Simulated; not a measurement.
## ThTe (Pm-3m): lattice thermal conductivity

Aim: the lattice thermal conductivity of ThTe against temperature, and which phonons carry it.

Program: an electronic-structure code. Level of theory: DFT PBE, scalar-relativistic, plane waves, norm-conserving pseudopotentials (unnamed code's own file for Th). Results are calculated unless marked as measured.

### Step 1. Starting point

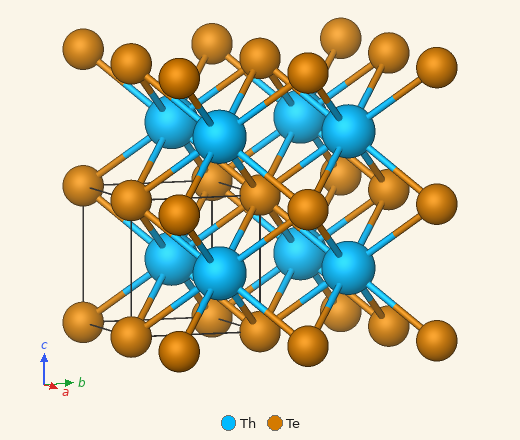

Start, viewed slightly off an axis; thorium blue, tellurium orange. 2×2×2 cells are drawn. Some periodic images of atoms are drawn too.

### Step 2. Probe on a coarse mesh

A cheap single point shows whether the cell is a metal or an insulator and how far it is from rest; that sets the k-mesh and the occupations of what follows.

input.yaml reads:

```yaml
crystal:
  lattice:
    - [3.838, 0.0, 0.0]
    - [0.0, 3.838, 0.0]
    - [0.0, 0.0, 3.838]
  atoms:
    - { symbol: Th, position: [0.5, 0.5, 0.5] }
    - { symbol: Te, position: [0.0, 0.0, 0.0] }
kpoints:
  mp_grid: { grid: [6, 6, 6] }
hamiltonian:
  xc: pbe
  pseudopotentials: { kind: nc, accuracy: standard }
scf:
  occupations: { method: gaussian, width: 0.1 }
  lower_state_search: "off"
output:
  forces: true
  stress: true
  eigenvalues: true
```

Started as:

```console
$ dft run input.yaml --threads 18 --pin off --max-ram 92160MiB --backend cuda --events-out ev --progress --plain --runs-dir out --max-vram 78GiB
```

Numbers of over 12 decimals in the logs are rounded to 6 here.

Output:

```text
Engine: dft, aarch64-unknown-linux-gnu
Pseudopotentials: kind: nc
Pseudopotential: Th, nc, valence charge 22, recommended cutoff 950 eV (normal), Th.nc.paw
Pseudopotential: Te, nc, valence charge 16, recommended cutoff 1120 eV (normal), Te.nc.paw (PseudoDojo's, or run here from an input of PseudoDojo's; its table is named by hamiltonian.pseudopotentials.accuracy)
Functional definition: PBE
  parameter kappa = 0.804
  parameter beta = 0.066725
  exchange = pbe_x(kappa = kappa, mu = beta*pi^2/3)
  correlation = pbe_c(beta = beta)
device memory: the entry about to start is reckoned to put 1.9 GiB on a device that reports 118.9 GiB free (of which the cap on the GPU budget leaves the run 78.0 GiB)
GPU FFT provider: cuFFT
GPU libraries: cuBLAS 13.8.1, cuFFT 12.4.0, cuSOLVER 12.3.2
GPU matrix products: emulated (plane waves: as basis.precision tells), large ones in fixed point in workspaces of 1.00 GiB
Crystal: 2 atoms, lattice volume = 56.535 Å³
Basis set: ecut = 1120 eV, 4801 PW (Γ), exchange–correlation on 90×90×90 points (8 copies of the dense FFT grid, shifted against one another)
Bands: 23, of which v1, the nominal top of the filled ones, is band 19 counted from 1 (18 counted from 0)
Symmetry: 48 space group operations
Space group: Pm-3m (ITA 221), of the structure as read, at distance tolerance 3.8e-5 Å
k-points: 20 of 216
Non-local potential: Th, projectors of the file, l = 0: 2, l = 1: 2, l = 2: 2, l = 3: 2
Non-local potential: Te, projectors of the file, l = 0: 3, l = 1: 2, l = 2: 2, l = 3: 2
Initial density: superposition of atomic densities (chi_scale 0.1, normalization cell, long waves kept (reshape's long-wave potential 0.00 eV rms))
Initial wavefunctions: pseudopotential atomic-orbital guess
GPU buffer pool allocated for 91125 grid points (all kernels)
GPU transforms: local potential and band sums: pruned to the plane-wave sphere, on 45×45×45
Functional: x = pbe(κ = 0.804, μ = 0.219515), c = pbe(β = 0.066725)
SCF iter   1: F=—  HF=-7575.365422 eV  |F-HF|=—  |Δ(HF+E_count)|=         —  Δρ=6.34e-2  dr2=5.40e0  ethr=3.10e-3  ⟨swp⟩=5.8  Hψ=1871  notcnv=0
preconditioner: auto → Resta (q_TF=auto, 2.554 Å⁻¹)  ε∞=4.9  [insulator: Δε(μ)=0.179 eV  Ē_g=9.961 eV  σ=0.100 eV  W_gap=0.58  n_scr=18 (ndim 8)  ℏωp=19.8 eV  f_vac=0.000  D(μ)=0.70/eV (n_scr^D=0)  ε∞_Penn≈4.9]
SCF iter   2: F=—  HF=-7573.997400 eV  |F-HF|=—  |Δ(HF+E_count)|=    1.37e0  Δρ=1.97e-2  dr2=3.80e-1  ethr=3.10e-3  ⟨swp⟩=5.0  Hψ=1276  notcnv=0
SCF iter   3: F=—  HF=-7573.870235 eV  |F-HF|=—  |Δ(HF+E_count)|=   1.27e-1  Δρ=6.85e-3  dr2=2.90e-2  ethr=9.99e-4  ⟨swp⟩=3.0  Hψ=878  notcnv=0
SCF iter   4: F=—  HF=-7573.865834 eV  |F-HF|=—  |Δ(HF+E_count)|=   4.40e-3  Δρ=1.96e-3  dr2=1.75e-3  ethr=7.63e-5  ⟨swp⟩=2.0  Hψ=788  notcnv=0
SCF iter   5: F=—  HF=-7573.866107 eV  |F-HF|=—  |Δ(HF+E_count)|=   2.73e-4  Δρ=7.35e-4  dr2=1.75e-4  ethr=4.60e-6  ⟨swp⟩=2.0  Hψ=735  notcnv=0
SCF iter   6: F=—  HF=-7573.865423 eV  |F-HF|=—  |Δ(HF+E_count)|=   6.84e-4  Δρ=2.32e-4  dr2=1.54e-5  ethr=4.61e-7  ⟨swp⟩=2.0  Hψ=745  notcnv=0
SCF iter   7: F=—  HF=-7573.866304 eV  |F-HF|=—  |Δ(HF+E_count)|=   8.81e-4  Δρ=2.21e-5  dr2=2.32e-7  ethr=4.06e-8  ⟨swp⟩=2.0  Hψ=788  notcnv=0
SCF iter   8: F=-7573.866304 eV  HF=-7573.866304 eV  |F-HF|=4.01e-9  |Δ(HF+E_count)|=   4.18e-8  Δρ=3.60e-6  dr2=6.43e-9  ethr=2.63e-10  ⟨swp⟩=10.0  Hψ=3561  notcnv=0
SCF 1 converged in 8 iterations: F = -7573.866304 eV  dr2 = 6.43e-9
SCF converged after 8 iterations
Free energy (F): -7573.866304 eV
Harris-Foulkes:  -7573.866304 eV  (|F-HF|=4.01e-9)
Internal energy: -7573.866290 eV  (E = F + TS)
E sigma→0 (E₀):  -7573.866297 eV
Entropy (-TS):   -0.000014 eV (-0.007 meV/atom)
Fermi energy:    17.558119 eV
--- Per-component energies (eV) ---
  E_band       = -791.728184
  E_kinetic    = 3231.577915
  E_local      = -4998.241719  (includes V_loc(G=0)·N_el)
  E_nonlocal   = -1196.420812
  E_hartree    = 1547.254056
  E_xc         = -1160.249965
  E_vxc        = -923.147087  (∫ρ·V_xc dr)
  E_ewald      = -4997.785764
  E_smearing   = -0.000014  (= −TS)
  E_closure    = 0.000000  (closes the sum)
  Σ components = -7573.866304   (vs F -7573.866304, Δ=0.00e0)
--- Forces (eV/Å), atoms counted from 1 ---
  atom   1  Th     0.00000000     0.00000000     0.00000000
  atom   2  Te     0.00000000     0.00000000     0.00000000
  max |Σ_I F_I| component: 8.93e-23 eV/Å
--- Stress (GPa, compression-positive) ---
        0.700699       0.000000       0.000000
        0.000000       0.700699       0.000000
        0.000000      -0.000000       0.700699
  P = ⅓ Tr σ = 0.7007 GPa (7.007 kbar)
--- Band table (eV; the first three rows and the last of 20) ---
  k-point 0: bands = [... 15 lower, 15.4851, 15.4851, 15.5510, 15.5510, 15.5510, 18.8631, 18.8631, 18.8631]
  k-point 1: bands = [... 15 lower, 13.7820, 15.3253, 15.3253, 15.6527, 16.5909, 18.6798, 18.8358, 18.8358]
  k-point 2: bands = [... 15 lower, 11.8757, 14.8779, 14.8779, 16.0943, 18.0813, 18.1833, 18.8611, 18.8611]
  k-point 19: bands = [... 15 lower, 11.7204, 11.7204, 11.7204, 18.9663, 18.9663, 18.9663, 19.5558, 19.5558]
```

Wall time 1.5 s (1 × NVIDIA GB200 with 18 threads of Arm Neoverse V2, shared host); peak memory 0.98 GiB.

In the SCF lines HF is the Harris–Foulkes energy and dr2 the Hartree energy of the density residual, in eV; the loop may stop once dr2 is under the threshold and the program's other checks hold. Hψ counts applications of the Hamiltonian.

This step gave:

```yaml
pressure: 0.7007 GPa
volume_per_atom: 28.27 Å³/atom
gap_on_the_k_mesh: 0 eV
```

The start is under 0.70 GPa at this level and looks like a metal on this mesh.

### Step 3. The given cell once more, occupations Gaussian, smearing width 0.1 eV

The cell is kept at the size of the database entry and symmetry fixes every atom, so there is nothing to relax; the run only refines mesh or occupations.

Edit input.yaml of step 2 so:

```diff
@@ -9,3 +9,3 @@
 kpoints:
-  mp_grid: { grid: [6, 6, 6] }
+  mp_grid: { grid: [12, 12, 12] }
 hamiltonian:
```

The mesh is denser.

Output:

```text
[...]
GPU FFT provider: cuFFT
GPU libraries: cuBLAS 13.8.1, cuFFT 12.4.0, cuSOLVER 12.3.2
[...]
Crystal: 2 atoms, lattice volume = 56.535 Å³
Basis set: ecut = 1120 eV, 4801 PW (Γ), exchange–correlation on 90×90×90 points (8 copies of the dense FFT grid, shifted against one another)
Bands: 23, of which v1, the nominal top of the filled ones, is band 19 counted from 1 (18 counted from 0)
Symmetry: 48 space group operations
[...]
k-points: 84 of 1728
[...]
GPU buffer pool allocated for 91125 grid points (all kernels)
[...]
SCF iter   1: F=—  HF=-7575.330702 eV  |F-HF|=—  |Δ(HF+E_count)|=         —  Δρ=6.44e-2  dr2=5.52e0  ethr=3.10e-3  ⟨swp⟩=5.9  Hψ=7890  notcnv=0
[...]
SCF iter   8: F=-7573.812497 eV  HF=-7573.812497 eV  |F-HF|=5.18e-9  |Δ(HF+E_count)|=   6.88e-8  Δρ=7.21e-6  dr2=1.28e-8  ethr=2.63e-10  ⟨swp⟩=11.5  Hψ=15238  notcnv=0
SCF 1 converged in 8 iterations: F = -7573.812497 eV  dr2 = 1.28e-8
SCF converged after 8 iterations
Free energy (F): -7573.812497 eV
[...]
Internal energy: -7573.807390 eV  (E = F + TS)
E sigma→0 (E₀):  -7573.809943 eV
Entropy (-TS):   -0.005107 eV (-2.553 meV/atom)
Fermi energy:    17.565272 eV
[...]
--- Stress (GPa, compression-positive) ---
        1.163081      -0.000000       0.000000
        0.000000       1.163081       0.000000
        0.000000       0.000000       1.163081
  P = ⅓ Tr σ = 1.1631 GPa (11.631 kbar)
--- Band table (eV; the first three rows and the last of 84) ---
  k-point 0: bands = [... 15 lower, 15.4840, 15.4840, 15.5526, 15.5526, 15.5526, 18.8763, 18.8763, 18.8763]
  k-point 1: bands = [... 15 lower, 14.7783, 15.4923, 15.4923, 15.5267, 16.0097, 18.8299, 18.8658, 18.8658]
  k-point 2: bands = [... 15 lower, 13.7822, 15.3265, 15.3265, 15.6517, 16.5914, 18.6918, 18.8481, 18.8481]
  k-point 83: bands = [... 15 lower, 11.7205, 11.7205, 11.7205, 18.9783, 18.9783, 18.9783, 19.5716, 19.5716]
```

Elapsed: 1.7 s, on 1 × NVIDIA GB200 with 18 threads; peak memory 0.98 GiB.

Numbers from this step:

```
pressure : 1.163 GPa
```

The static pressure at this volume is 1.2 GPa, so this functional's own equilibrium cell is larger.

### Step 4. Single point at the given cell, occupations Methfessel-Paxton, smearing width 0.2 eV

The cell is kept at the size of the database entry and symmetry fixes every atom, so there is nothing to relax; the run only refines mesh or occupations.

Edit input.yaml of step 3 so:

```diff
@@ -14,3 +14,3 @@
 scf:
-  occupations: { method: gaussian, width: 0.1 }
+  occupations: { method: methfessel_paxton, width: 0.2 }
   lower_state_search: "off"
```

Output:

```text
[...]
GPU FFT provider: cuFFT
GPU libraries: cuBLAS 13.8.1, cuFFT 12.4.0, cuSOLVER 12.3.2
[...]
Crystal: 2 atoms, lattice volume = 56.535 Å³
Basis set: ecut = 1120 eV, 4801 PW (Γ), exchange–correlation on 90×90×90 points (8 copies of the dense FFT grid, shifted against one another)
Bands: 23, of which v1, the nominal top of the filled ones, is band 19 counted from 1 (18 counted from 0)
Symmetry: 48 space group operations
[...]
k-points: 84 of 1728
[...]
GPU buffer pool allocated for 91125 grid points (all kernels)
[...]
SCF iter   1: F=—  HF=-7575.324321 eV  |F-HF|=—  |Δ(HF+E_count)|=         —  Δρ=6.41e-2  dr2=5.48e0  ethr=3.10e-3  ⟨swp⟩=5.2  Hψ=7491  notcnv=0
[...]
SCF iter   8: F=-7573.809410 eV  HF=-7573.809410 eV  |F-HF|=1.12e-9  |Δ(HF+E_count)|=   7.90e-8  S|Δr|=    0.00e0  Δρ=4.18e-6  dr2=5.92e-9  ethr=2.63e-10  ⟨swp⟩=12.6  Hψ=15589  notcnv=0
SCF 1 converged in 8 iterations: F = -7573.809410 eV  dr2 = 5.92e-9
SCF converged after 8 iterations
Stability not checked: this state was not tested for a lower state beside it, because cold or Methfessel-Paxton smearing, or corrected tetrahedra, fill the levels in a way that the test cannot read (fill_not_monotonic; see scf.lower_state_search)
Free energy (F): -7573.809410 eV
[...]
Internal energy: -7573.810852 eV  (E = F + TS)
E sigma→0 (E₀):  -7573.809771 eV
Entropy (-TS):   0.001442 eV (0.721 meV/atom)
Fermi energy:    17.569164 eV
[...]
--- Stress (GPa, compression-positive) ---
        1.138920       0.000000       0.000000
        0.000000       1.138920       0.000000
        0.000000       0.000000       1.138920
  P = ⅓ Tr σ = 1.1389 GPa (11.389 kbar)
--- Band table (eV; the first three rows and the last of 84) ---
  k-point 0: bands = [... 15 lower, 15.4840, 15.4840, 15.5526, 15.5526, 15.5526, 18.8754, 18.8754, 18.8754]
  k-point 1: bands = [... 15 lower, 14.7783, 15.4922, 15.4922, 15.5267, 16.0097, 18.8289, 18.8648, 18.8648]
  k-point 2: bands = [... 15 lower, 13.7822, 15.3265, 15.3265, 15.6517, 16.5914, 18.6909, 18.8472, 18.8472]
  k-point 83: bands = [... 15 lower, 11.7205, 11.7205, 11.7205, 18.9774, 18.9774, 18.9774, 19.5704, 19.5704]
```

It took 1.4 s on 1 × NVIDIA GB200 with 18 threads; peak memory 0.99 GiB.

This step gave:

```yaml
pressure: 1.139 GPa
```

The static pressure at this volume is 1.1 GPa, so this functional's own equilibrium cell is larger.

(Continued in part 2 of 2.)

[Logs are printed without paths, hosts, clocks, repeated set-up lines and the standing remarks that a program may print on its own settings, such as how far it seeks lower states.]

[Hosts, paths, dates, database ids (printed as entryN), source tags and the programs' standing remarks are cut or masked in the printed files.]

[A step with changed settings may run another functional than the one named; its input shows which.]
